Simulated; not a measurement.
# Structure of LuF₃

LuF₃ (space group P3̄m1, No. 164); a = 3.809 Å and c = 4.195 Å. Cell and atoms were relaxed with LDA.

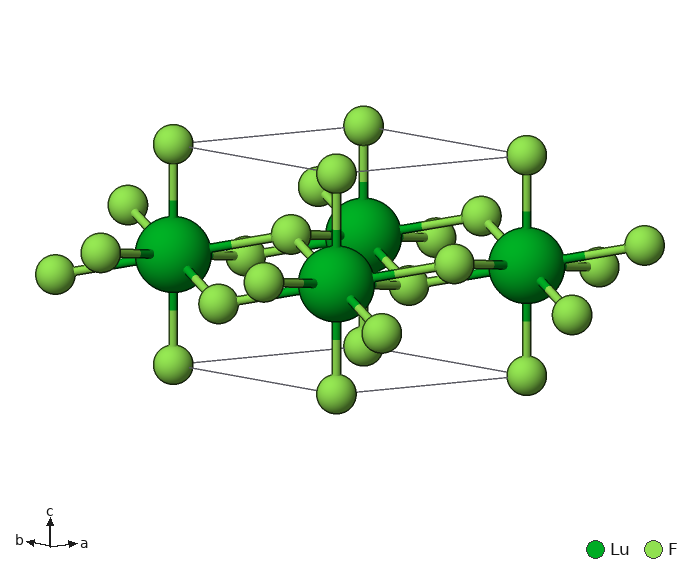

The frame is the conventional cell. Atoms beyond the cell are drawn where they complete the neighbours of those inside.

Each Lu has eight F neighbours, two at 2.10 Å and six at 2.25 Å, at the corners of a distorted cube. The LuF₈ cubes share edges and corners with one another. Taken together, the bonds run through the whole crystal in three dimensions.

With 1 formula unit in a cell of 52.7 Å³ the density is 7.31 g/cm³. The run says nothing on whether this crystal structure is the stable one.

Run time: 20 s on 4 threads of Arm Neoverse V2, shared host (cell relaxation, LDA, LuF3, 4 atoms, charge +0.24, k-mesh 12×12×8, cutoff 420 eV).
